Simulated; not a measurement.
# Ti: single-point calculation

System: Ti (P6₃/mmc, 2 atoms in the cell).
Method: DFT LDA, scalar-relativistic, plane waves, PAW, no spin polarisation.

The structure derives from an entry of the Crystallography Open Database. Figures and captions count atoms from 1; the log counts them from 0 in places.

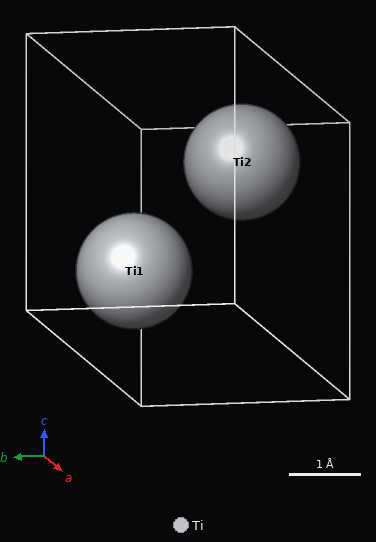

**Figure 1.** The structure as given in the input (spheres-only view of the cell of the calculation, seen at an oblique angle; atoms are numbered from 1 in the order of the input).

Input:
```yaml
crystal:
  lattice:
    - [2.9499978604, 0.0, 0.0]
    - [-1.4749989302, 2.5547730882, 0.0]
    - [0.0, 0.0, 4.686]
  atoms:
    - { symbol: Ti, position: [0.3333333333, 0.6666666667, 0.25] }
    - { symbol: Ti, position: [0.6666666667, 0.3333333333, 0.75] }
basis:
  ecutwfc: 420
kpoints:
  mp_grid: { grid: [6, 6, 4] }
hamiltonian:
  xc: lda
scf:
  occupations: { method: gaussian, width: 0.1 }
output:
  forces: true
  stress: true
  eigenvalues: true
```

Launched with:
```bash
dft run input.yaml --threads 1 --pin off --max-ram 3072MiB --backend cpu --events-out ev --progress --plain --runs-dir out
```

What the program printed:
```
Engine: dft, x86_64-unknown-linux-gnu
Pseudopotentials: kind: paw
Pseudopotential: Ti, paw, valence charge 12, recommended cutoff 420 eV (normal), Ti.paw
Functional definition: SPW92
  exchange = slater_x
  correlation = pw_c
Crystal: 2 atoms, lattice volume = 35.316 Å³
Basis set: ecut = 420 eV, 687 PW (Γ)
Bands: 16, of which v1, the nominal top of the filled ones, is band 12 counted from 1 (11 counted from 0)
Symmetry: 24 space group operations
Space group: P63/mmc (ITA 194), of the structure as read, at distance tolerance 3.3e-5 Å
k-points: 21 of 144
Non-local potential: Ti, projectors of the file, l = 0: 3, l = 1: 2, l = 2: 3, l = 3: 1
PAW form: soft (Blöchl's): semilocal exchange-correlation on the pseudo side does not see the compensation charge
PAW frozen core: Ti, regenerated for the run's functional, and the local potential with it (the file was generated under x = pbe(κ = 0.804, μ = 0.2195149727645171), c = pbe(β = 0.06672455060314922))
PAW one-centre angular grid: Ti, 590 points (default); XC on 64 Gauss nodes
Initial density: superposition of atomic densities (neutral atoms: chi_scale 0, normalization atom), corrected by the library's trained network
Initial wavefunctions: pseudopotential atomic-orbital guess
Functional: x = slater, c = lda
SCF iter   1: F=—  HF=-4900.492616 eV  |F-HF|=—  |Δ(HF+E_count)|=         —  Δρ=6.52e-3  dr2=5.94e-3  ethr=1.77e-3  ⟨swp⟩=3.8  Hψ=1371  notcnv=0
preconditioner: auto → none  [metal: Δε(μ)=0.050 eV  Ē_g=2.766 eV  σ=0.100 eV  W_gap=0.26  n_scr=8 (ndim 8)  ℏωp=17.7 eV  f_vac=0.000  D(μ)=3.40/eV (n_scr^D=36)  sad-step TF]
SCF iter   2: F=—  HF=-4900.491221 eV  |F-HF|=—  |Δ(HF+E_count)|=   1.39e-3  Δρ=3.15e-3  dr2=1.30e-3  ethr=2.48e-5  ⟨swp⟩=1.0  Hψ=504  notcnv=0
SCF iter   3: F=—  HF=-4900.491270 eV  |F-HF|=—  |Δ(HF+E_count)|=   4.94e-5  Δρ=4.83e-4  dr2=3.15e-5  ethr=5.41e-6  ⟨swp⟩=2.0  Hψ=522  notcnv=0
SCF iter   4: F=—  HF=-4900.491274 eV  |F-HF|=—  |Δ(HF+E_count)|=   3.15e-6  Δρ=5.84e-5  dr2=1.09e-6  ethr=1.31e-7  ⟨swp⟩=2.3  Hψ=468  notcnv=0
iter 5 did not close the SCF: its close was put off for the readings that it lacked (scf_convergence_deferred on its scf_iter line)
SCF iter   5: F=-4900.491273 eV  HF=-4900.491273 eV  |F-HF|=7.45e-9  |Δ(HF+E_count)|=   2.78e-7  Δρ=7.51e-6  dr2=8.66e-9  ethr=4.54e-9  ⟨swp⟩=2.7  Hψ=574  notcnv=0
SCF iter   6: F=-4900.491273 eV  HF=-4900.491273 eV  |F-HF|=3.55e-11  |Δ(HF+E_count)|=   1.07e-8  Δρ=1.28e-6  dr2=3.84e-10  ethr=3.61e-11  ⟨swp⟩=1.5  Hψ=1039  notcnv=0
SCF 1 converged in 6 iterations: F = -4900.491273 eV  dr2 = 3.84e-10
  greatest PAW one-centre occupation: 0.999 electrons in one spin orbital (limit 2), on the Ti atom at site 1 (counted from 0), in its partial waves of l = 0
```

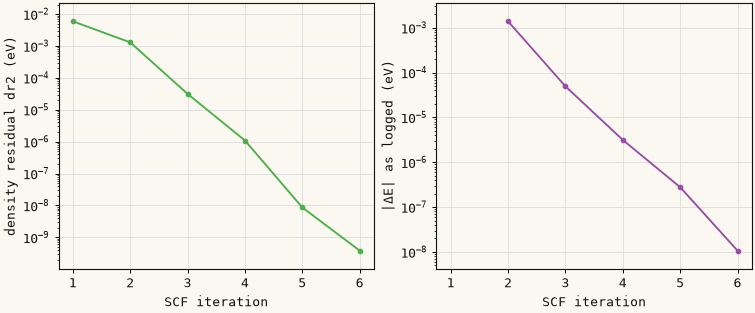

**Figure 2.** Convergence of the self-consistent field: density residual dr2 and size of the energy change against the SCF iteration. The residual falls at every step.

```
SCF converged after 6 iterations
Free energy (F): -4900.491273 eV
Harris-Foulkes:  -4900.491273 eV  (|F-HF|=3.55e-11)
Internal energy: -4900.473494 eV  (E = F + TS)
E sigma→0 (E₀):  -4900.482384 eV
Entropy (-TS):   -0.017779 eV (-8.890 meV/atom)
Fermi energy:    12.873365 eV
--- Per-component energies (eV) ---
  E_band       = -323.104311
  E_kinetic    = 543.300564
  E_local      = -1652.131098  (includes V_loc(G=0)·N_el)
  E_nonlocal   = 24.100476
  E_hartree    = 673.458832
  E_xc         = -192.580331
  E_vxc        = -242.305942  (∫ρ·V_xc dr)
  E_paw        = -1997.752770  (= ΣΔE_a)
  E_vpaw       = -342.985338  (= ΣTr[D̂ρ^β])
  E_aug_tail   = 0.000203  (compensation charges beyond the density's cutoff)
  E_ewald      = -2299.521270
  E_core_change = 0.651901  (= ΣΔE_core)
  E_smearing   = -0.017779  (= −TS)
  E_closure    = 0.000000  (closes the sum)
  Σ components = -4900.491273   (vs F -4900.491273, Δ=0.00e0)
--- Forces (eV/Å), atoms counted from 1 ---
  atom   1  Ti     0.00000000    -0.00000000     0.00000000
  atom   2  Ti    -0.00000000     0.00000000     0.00000000
  max |Σ_I F_I| component: 3.70e-17 eV/Å
--- Stress (GPa, compression-positive) ---
      -10.102151      -0.000000       0.000000
        0.000000     -10.102151       0.000000
        0.000000       0.000000      -9.696822
  P = ⅓ Tr σ = -9.9670 GPa (-99.670 kbar)
--- Band table (eV; the first three rows and the last of 21) ---
  k-point 0: bands = ["-43.4515", "-43.3176", "-20.3486", "-19.7191", "-19.7191", "-19.6575", "-19.6212", "-19.6212", "6.7246", "10.1734", "13.5567", "13.5567", "13.6053", "13.6558", "14.0394", "14.0394"]
  k-point 1: bands = ["-43.4321", "-43.3374", "-20.2508", "-19.7623", "-19.7048", "-19.7048", "-19.6356", "-19.6356", "7.2322", "9.8377", "12.9813", "13.3931", "13.4111", "13.4111", "13.8025", "13.8025"]
  k-point 2: bands = ["-43.3849", "-43.3849", "-20.0101", "-20.0101", "-19.6703", "-19.6703", "-19.6703", "-19.6703", "8.5492", "8.5492", "12.8899", "12.8899", "13.4643", "13.4643", "13.4643", "13.4643"]
  k-point 20: bands = ["-43.3042", "-43.3042", "-20.1654", "-20.1654", "-19.9874", "-19.9874", "-19.7504", "-19.7504", "11.6110", "11.6110", "11.7394", "11.7394", "12.6182", "12.6182", "14.4292", "14.4292"]
```

Results in brief:

```csv
quantity,value
outcome,converged
space group (tolerance 0.01 Å),P6₃/mmc (194)
electrons treated,24
free energy,−4900.4913 eV
Fermi energy,12.873 eV
gap on the k-point mesh,none (metallic)
pressure,−9.97 GPa
largest force (length of the vector),under 0.001 eV/Å
hardware,"1 thread of Intel Xeon @ 2.70GHz, 189 GiB of memory available, shared host"
wall time,0.94 s
peak memory,0.3 GiB
```

Remarks:

The cell is under a tension of 10.0 GPa at this level, so it is not at its equilibrium volume.
